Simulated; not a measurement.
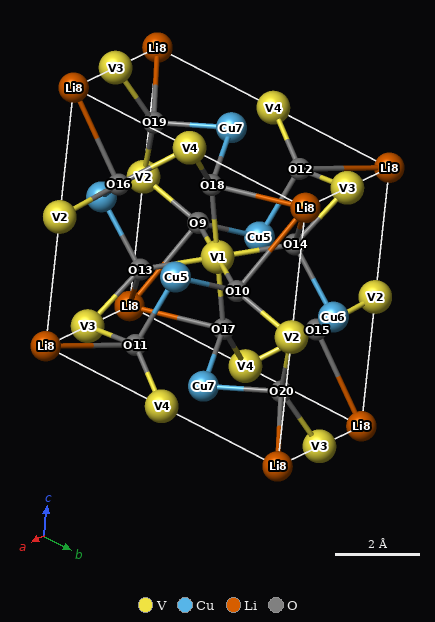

*The structure as given in the input (ball-and-stick view of the cell of the calculation, seen slightly off an axis; atoms are numbered from 1 in the order of the input). An atom can appear more than once, as a periodic image.*

Geometry relaxation of LiV₄Cu₃O₁₂ (part 1 of 3)

The run: geometry relaxation of LiV₄Cu₃O₁₂ (20 atoms in the cell). Method and program: DFT, PBE, plane-wave PAW, default files, scalar-relativistic, no spin polarisation.

The structure is a cell in which some sites were substituted by a generator. It belongs to a series of runs on one base structure; here: atom 8 (Ag) replaced by Li, ions relaxed. Figures and captions count atoms from 1; the log counts them from 0 in places.

### The input
```yaml
crystal:
  lattice:
    - [-3.63952, 3.63952, 3.63952]
    - [3.63952, -3.63952, 3.63952]
    - [3.63952, 3.63952, -3.63952]
  atoms:
    - { symbol: V, position: [0.5, 0.5, 0.5] }
    - { symbol: V, position: [0.0, 0.0, 0.5] }
    - { symbol: V, position: [0.5, 0.0, 0.0] }
    - { symbol: V, position: [0.0, 0.5, 0.0] }
    - { symbol: Cu, position: [0.0, 0.5, 0.5] }
    - { symbol: Cu, position: [0.5, 0.0, 0.5] }
    - { symbol: Cu, position: [0.5, 0.5, 0.0] }
    - { symbol: Li, position: [0.0, 0.0, 0.0] }
    - { symbol: O, position: [0.1877717962, 0.3050582597, 0.492830056] }
    - { symbol: O, position: [0.8122282038, 0.6949417403, 0.507169944] }
    - { symbol: O, position: [0.8122282038, 0.3050582597, 0.1172864635] }
    - { symbol: O, position: [0.1877717962, 0.6949417403, 0.8827135365] }
    - { symbol: O, position: [0.492830056, 0.1877717962, 0.3050582597] }
    - { symbol: O, position: [0.507169944, 0.8122282038, 0.6949417403] }
    - { symbol: O, position: [0.1172864635, 0.8122282038, 0.3050582597] }
    - { symbol: O, position: [0.8827135365, 0.1877717962, 0.6949417403] }
    - { symbol: O, position: [0.3050582597, 0.492830056, 0.1877717962] }
    - { symbol: O, position: [0.6949417403, 0.507169944, 0.8122282038] }
    - { symbol: O, position: [0.3050582597, 0.1172864635, 0.8122282038] }
    - { symbol: O, position: [0.6949417403, 0.8827135365, 0.1877717962] }
kpoints:
  mp_grid: { grid: [7, 7, 7] }
scf:
  occupations: { method: fermi_dirac, width: 0.05 }
hamiltonian:
  xc: pbe
  pseudopotentials: { kind: paw }
output:
  forces: true
  stress: true
  populations: true
  efg:
    quadrupole_moments_barn: { V: -0.052, Cu: -0.22, Li: -0.0401, O: -0.02558 }
    contact_densities: true
  write_density: true
  write_potential: true
  elf: true
  volumetric_format: npy
relax:
  f_tol: 0.02
  max_steps: 60
```

Hardware: 2 threads of Intel Xeon @ 2.50GHz (Skylake/Cascade Lake), 189 GiB of memory available, shared host.

Command:
```bash
dft run input.yaml --threads 2 --pin off --max-ram 5120MiB --backend cpu --events-out ev --progress --plain --runs-dir out
```

### Log
```
Warning: output.stress: scf.convergence.dr2_threshold = 1e-7 eV (the SCF's general default) is looser than the 2e-9 eV advised for a printed stress (1e-10 eV for each atom of the cell: 20). What an SCF threshold leaves in a stress goes as its square root, and in the free energy as the threshold itself, and one threshold admits the most on a small cell: of the crystals measured, under no hybrid functional and no lock of the moments, on runs that ended without the residual-converged pass, on stresses that held no estimate of that error, the worst erred by over 100 MPa in a component at 1e-7 eV an atom and by under 5 at 1e-10. Every solve of this run answers to scf.convergence.dr2_threshold, and the tensor of one is reported: a single SCF on the reported geometry and on this run's grids (its basis.xc_grid and basis.ecutrho_ratio typed), with scf.convergence.dr2_threshold at 2e-9 eV or tighter, prints it and tightens no other solve. Else set scf.convergence.dr2_threshold to 2e-9 eV or tighter. The threshold is an SCF's pass mark: one that does not reach it within its budget of iterations ends unconverged, or closes short of it on a stop that the run arms, and scf.convergence.dr2_threshold's page says what that costs each kind of run
Engine: dft, x86_64-unknown-linux-gnu
Pseudopotentials: kind: paw
Pseudopotential: V, paw, valence charge 13, recommended cutoff 420 eV (normal), V.paw
Pseudopotential: Cu, paw, valence charge 19, recommended cutoff 420 eV (normal), Cu.paw
Pseudopotential: Li, paw, valence charge 3, recommended cutoff 420 eV (normal), Li.paw
Pseudopotential: O, paw, valence charge 6, recommended cutoff 420 eV (normal), O.paw
Functional definition: PBE
  parameter kappa = 0.804
  parameter beta = 0.06672455060314922
  exchange = pbe_x(kappa = kappa, mu = beta*pi^2/3)
  correlation = pbe_c(beta = beta)
Crystal: 20 atoms, lattice volume = 192.838 Å³
Basis set: ecut = 420 eV, 3781 PW (Γ), exchange–correlation on 90×90×90 points (8 copies of the dense FFT grid, shifted against one another)
Bands: 112, of which v1, the nominal top of the filled ones, is band 92 counted from 1 (91 counted from 0)
Symmetry: 24 space group operations
Space group: Im-3 (ITA 204), of the structure as read, at distance tolerance 5.8e-5 Å
k-points: 24 of 343
Non-local potential: V, projectors of the file, l = 0: 3, l = 1: 2, l = 2: 3, l = 3: 1
Non-local potential: Cu, projectors of the file, l = 0: 3, l = 1: 2, l = 2: 3, l = 3: 1
Non-local potential: Li, projectors of the file, l = 0: 3, l = 1: 2, l = 2: 1
Non-local potential: O, projectors of the file, l = 0: 2, l = 1: 2, l = 2: 1
PAW form: soft (Blöchl's): semilocal exchange-correlation on the pseudo side does not see the compensation charge
PAW one-centre angular grid: V, 590 points (default); XC on 64 Gauss nodes
PAW one-centre angular grid: Cu, 590 points (default); XC on 64 Gauss nodes
PAW one-centre angular grid: Li, 110 points (default); XC on 64 Gauss nodes
PAW one-centre angular grid: O, 110 points (default); XC on 64 Gauss nodes
Initial density: superposition of atomic densities (neutral atoms: chi_scale 0, normalization atom), corrected by the library's trained network
Initial wavefunctions: pseudopotential atomic-orbital guess
Functional: x = pbe(κ = 0.804, μ = 0.2195149727645171), c = pbe(β = 0.06672455060314922)
SCF iter   1: F=—  HF=-38545.227583 eV  |F-HF|=—  |Δ(HF+E_count)|=         —  Δρ=1.46e-2  dr2=3.12e-1  ethr=1.77e-3  ⟨swp⟩=5.0  Hψ=8982  notcnv=0  defer=53
preconditioner: auto → LDOS  [metal: Δε(μ)=0.023 eV  Ē_g=8.535 eV  σ=0.050 eV  W_gap=0.12  n_scr=54 (ndim 8)  ℏωp=30.0 eV  f_vac=0.026  D(μ)=6.04/eV (n_scr^D=42)  β→1.0]
SCF iter   2: F=—  HF=-38545.188521 eV  |F-HF|=—  |Δ(HF+E_count)|=   3.91e-2  Δρ=7.42e-3  dr2=1.01e-1  ethr=1.69e-4  ⟨swp⟩=2.9  Hψ=5180  notcnv=0  defer=85
SCF iter   3: F=—  HF=-38545.182709 eV  |F-HF|=—  |Δ(HF+E_count)|=   5.81e-3  Δρ=3.95e-3  dr2=2.51e-2  ethr=5.47e-5  ⟨swp⟩=2.0  Hψ=4222  notcnv=0  defer=85
SCF iter   4: F=—  HF=-38545.179855 eV  |F-HF|=—  |Δ(HF+E_count)|=   2.85e-3  Δρ=1.29e-3  dr2=2.86e-3  ethr=1.37e-5  ⟨swp⟩=2.0  Hψ=3525  notcnv=0  defer=85
SCF iter   5: F=—  HF=-38545.179411 eV  |F-HF|=—  |Δ(HF+E_count)|=   4.44e-4  Δρ=4.55e-4  dr2=2.91e-4  ethr=1.55e-6  ⟨swp⟩=2.2  Hψ=3410  notcnv=0  defer=85
SCF iter   6: F=—  HF=-38545.179387 eV  |F-HF|=—  |Δ(HF+E_count)|=   2.44e-5  Δρ=1.13e-4  dr2=1.91e-5  ethr=1.58e-7  ⟨swp⟩=2.0  Hψ=3498  notcnv=0  defer=85
SCF iter   7: F=-38545.179388 eV  HF=-38545.179388 eV  |F-HF|=1.24e-7  |Δ(HF+E_count)|=   1.07e-6  Δρ=2.08e-5  dr2=3.54e-7  ethr=5.43e-9  ⟨swp⟩=8.0  Hψ=17411  notcnv=0
SCF 1 converged in 7 iterations: F = -38545.179388 eV  dr2 = 3.54e-7
  Residual-converged pass: ⟨swp⟩=1.0  Hψ=2784  notcnv=0  max |occ|·‖R‖ = 7.1e-9 eV (tolerance 1.0e-8 eV)  dr2=3.54e-7  dr2_onsite=7.67e-8  max |Δocc| = 4.7e-11
  greatest PAW one-centre occupation: 1.000 electrons in one spin orbital (limit 2), on the Cu atom at site 6 (counted from 0), in its partial waves of l = 0
relax step   1: F+E_penalty+E_count = -38545.17938823 eV  Δ(F+E_penalty+E_count) = +0.000e0 eV  max|allowed force component| = 3.298e-1 eV/Å  Δτ_max = 0.0000 Å  (7 SCF iters, dr2 threshold 1.00e-5 eV, accepted)
Initial density: handed on by an earlier stage of this run
Initial wavefunctions: those handed on with the density
iter 1 solved again at ethr=3.18e-5 eV; its pass at ethr=3.10e-3 eV (dr2=5.85e-2 eV) is discarded
SCF iter   1: F=—  HF=-38545.255112 eV  |F-HF|=—  |Δ(HF+E_count)|=         —  Δρ=5.60e-3  dr2=5.90e-2  ethr=3.18e-5  ⟨swp⟩=1.3  Hψ=7136  notcnv=0  defer=76
preconditioner: auto → LDOS  [metal: Δε(μ)=0.011 eV  Ē_g=8.568 eV  σ=0.050 eV  W_gap=0.05  n_scr=54 (ndim 8)  ℏωp=30.0 eV  f_vac=0.022  D(μ)=6.75/eV (n_scr^D=54)  β→1.0]
SCF iter   2: F=—  HF=-38545.253858 eV  |F-HF|=—  |Δ(HF+E_count)|=   1.25e-3  Δρ=3.55e-3  dr2=2.71e-2  ethr=3.18e-5  ⟨swp⟩=2.0  Hψ=3840  notcnv=0  defer=76
SCF iter   3: F=—  HF=-38545.252638 eV  |F-HF|=—  |Δ(HF+E_count)|=   1.22e-3  Δρ=1.41e-3  dr2=3.96e-3  ethr=1.47e-5  ⟨swp⟩=2.0  Hψ=2820  notcnv=0  defer=76
SCF iter   4: F=—  HF=-38545.252594 eV  |F-HF|=—  |Δ(HF+E_count)|=   4.38e-5  Δρ=3.55e-4  dr2=2.53e-4  ethr=2.15e-6  ⟨swp⟩=1.4  Hψ=2624  notcnv=0  defer=76
SCF iter   5: F=—  HF=-38545.252584 eV  |F-HF|=—  |Δ(HF+E_count)|=   1.01e-5  Δρ=1.20e-4  dr2=2.30e-5  ethr=1.37e-7  ⟨swp⟩=1.9  Hψ=2681  notcnv=0  defer=76
SCF iter   6: F=-38545.252582 eV  HF=-38545.252583 eV  |F-HF|=1.03e-6  |Δ(HF+E_count)|=   1.11e-6  Δρ=2.81e-5  dr2=8.31e-7  ethr=3.70e-9  ⟨swp⟩=8.3  Hψ=19978  notcnv=0
SCF 2 converged in 6 iterations: F = -38545.252582 eV  dr2 = 8.31e-7
relax step   2: F+E_penalty+E_count = -38545.25258204 eV  Δ(F+E_penalty+E_count) = -7.319e-2 eV  max|allowed force component| = 5.069e-2 eV/Å  Δτ_max = 0.0309 Å  (6 SCF iters, dr2 threshold 6.80e-6 eV, accepted)
SCF iter   1: F=—  HF=-38545.253767 eV  |F-HF|=—  |Δ(HF+E_count)|=         —  Δρ=1.46e-3  dr2=3.90e-3  ethr=2.43e-6  ⟨swp⟩=2.5  Hψ=4629  notcnv=0  defer=76
preconditioner: auto → LDOS  [metal: Δε(μ)=0.011 eV  Ē_g=8.554 eV  σ=0.050 eV  W_gap=0.05  n_scr=54 (ndim 8)  ℏωp=30.0 eV  f_vac=0.022  D(μ)=7.06/eV (n_scr^D=54)  β→1.0]
SCF iter   2: F=—  HF=-38545.253573 eV  |F-HF|=—  |Δ(HF+E_count)|=   1.94e-4  Δρ=6.65e-4  dr2=8.59e-4  ethr=2.12e-6  ⟨swp⟩=1.0  Hψ=3096  notcnv=0  defer=76
SCF iter   3: F=—  HF=-38545.253578 eV  |F-HF|=—  |Δ(HF+E_count)|=   4.72e-6  Δρ=5.22e-4  dr2=5.24e-4  ethr=4.67e-7  ⟨swp⟩=2.0  Hψ=3058  notcnv=0  defer=76
SCF iter   4: F=—  HF=-38545.253543 eV  |F-HF|=—  |Δ(HF+E_count)|=   3.55e-5  Δρ=1.98e-4  dr2=7.64e-5  ethr=2.85e-7  ⟨swp⟩=1.0  Hψ=2612  notcnv=0  defer=76
SCF iter   5: F=—  HF=-38545.253670 eV  |F-HF|=—  |Δ(HF+E_count)|=   1.28e-4  Δρ=4.45e-5  dr2=3.25e-6  ethr=4.15e-8  ⟨swp⟩=1.0  Hψ=2612  notcnv=0  defer=76
SCF iter   6: F=-38545.253670 eV  HF=-38545.253670 eV  |F-HF|=5.96e-8  |Δ(HF+E_count)|=   1.83e-7  Δρ=6.87e-6  dr2=5.55e-8  ethr=5.43e-11  ⟨swp⟩=6.6  Hψ=16474  notcnv=0
SCF 3 converged in 6 iterations: F = -38545.253670 eV  dr2 = 5.55e-8
  greatest PAW one-centre occupation: 1.000 electrons in one spin orbital (limit 2), on the Cu atom at site 5 (counted from 0), in its partial waves of l = 0
relax step   3: F+E_penalty+E_count = -38545.25367013 eV  Δ(F+E_penalty+E_count) = -1.088e-3 eV  max|allowed force component| = 2.296e-2 eV/Å  Δτ_max = 0.0027 Å  (6 SCF iters, accepted)
SCF iter   1: F=—  HF=-38545.254534 eV  |F-HF|=—  |Δ(HF+E_count)|=         —  Δρ=2.09e-3  dr2=7.63e-3  ethr=2.84e-5  ⟨swp⟩=1.0  Hψ=3305  notcnv=0  defer=76
preconditioner: auto → LDOS  [metal: Δε(μ)=0.011 eV  Ē_g=8.556 eV  σ=0.050 eV  W_gap=0.06  n_scr=54 (ndim 8)  ℏωp=30.0 eV  f_vac=0.022  D(μ)=7.00/eV (n_scr^D=54)  β→1.0]
SCF iter   2: F=—  HF=-38545.254191 eV  |F-HF|=—  |Δ(HF+E_count)|=   3.43e-4  Δρ=9.48e-4  dr2=1.65e-3  ethr=4.14e-6  ⟨swp⟩=1.0  Hψ=3096  notcnv=0  defer=76
SCF iter   3: F=—  HF=-38545.254169 eV  |F-HF|=—  |Δ(HF+E_count)|=   2.23e-5  Δρ=8.74e-4  dr2=1.41e-3  ethr=8.99e-7  ⟨swp⟩=2.9  Hψ=4107  notcnv=0  defer=76
SCF iter   4: F=—  HF=-38545.254115 eV  |F-HF|=—  |Δ(HF+E_count)|=   5.38e-5  Δρ=3.21e-4  dr2=1.92e-4  ethr=7.67e-7  ⟨swp⟩=1.0  Hψ=2609  notcnv=0  defer=76
SCF iter   5: F=—  HF=-38545.254098 eV  |F-HF|=—  |Δ(HF+E_count)|=   1.77e-5  Δρ=8.09e-5  dr2=1.04e-5  ethr=1.04e-7  ⟨swp⟩=1.0  Hψ=2609  notcnv=0  defer=76
SCF iter   6: F=—  HF=-38545.254230 eV  |F-HF|=—  |Δ(HF+E_count)|=   1.33e-4  Δρ=7.77e-6  dr2=5.80e-8  ethr=5.43e-11  ⟨swp⟩=6.1  Hψ=17312  notcnv=0
SCF iter   7: F=-38545.254230 eV  HF=-38545.254230 eV  |F-HF|=1.40e-8  |Δ(HF+E_count)|=   5.46e-9  Δρ=3.09e-6  dr2=1.67e-8  ethr=3.15e-11  ⟨swp⟩=5.5  Hψ=13929  notcnv=0
SCF 4 converged in 7 iterations: F = -38545.254230 eV  dr2 = 1.67e-8
relax step   4: F+E_penalty+E_count = -38545.25423002 eV  Δ(F+E_penalty+E_count) = -5.599e-4 eV  max|allowed force component| = 1.520e-4 eV/Å  Δτ_max = 0.0031 Å  (7 SCF iters, accepted)
```

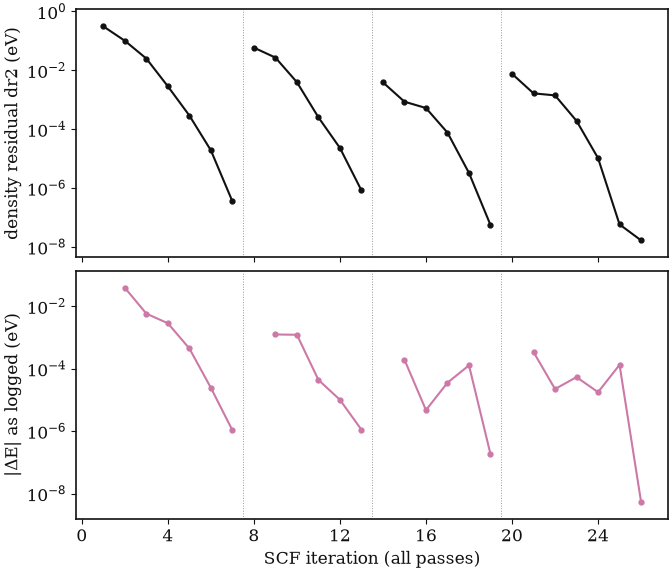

*Convergence of the self-consistent field: density residual dr2 and size of the energy change against the SCF iteration. The dotted lines part the SCF passes of the relaxation: geometry steps, rejected trials and re-solves on a re-selected basis.*

The passes take 7, 6, 6 and 7 iterations.

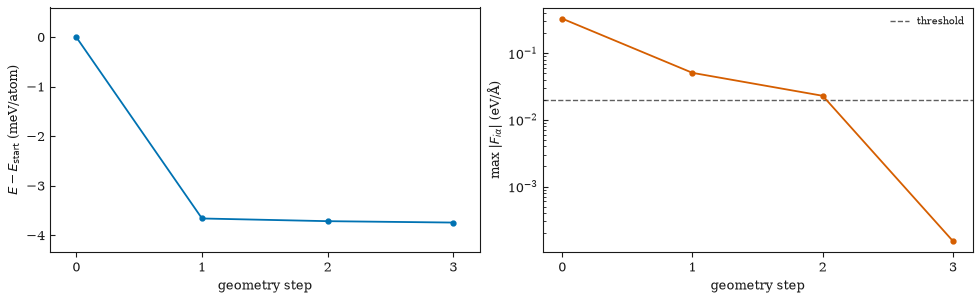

*Progress of the relaxation, step by step (the first geometry is step 0 here and step 1 in the log).*

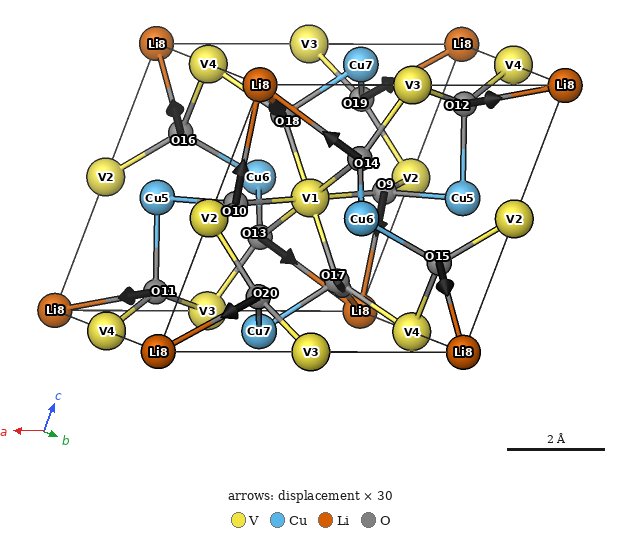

*The starting structure with the displacements as black arrows, magnified 30 times (ball-and-stick view of the cell of the calculation, seen at an oblique angle).*

The largest moves, 0.033 Å, are those of 12 atoms (O9, O10, O11, O12 and others). V and Cu and Li stay in place. The cell doesn't change. Distances before and after: Li8–O10 2.607 → 2.574 Å, Cu5–O10 1.970 → 1.978 Å. The space group stays Im-3 (No. 204). After 3 geometry steps the energy has fallen by 3.7 meV per atom. Largest force component: 0.33 eV/Å at the start, 0.00015 eV/Å at the end. (Atoms are counted from 1 in the order of the input.)

Cost: the run behind this (20 atoms in its input) took 2 min (wall time) on 2 threads of Intel Xeon at 2.5 GHz (Skylake/Cascade Lake). The machine was shared, so the time is rough. The program was a development build.
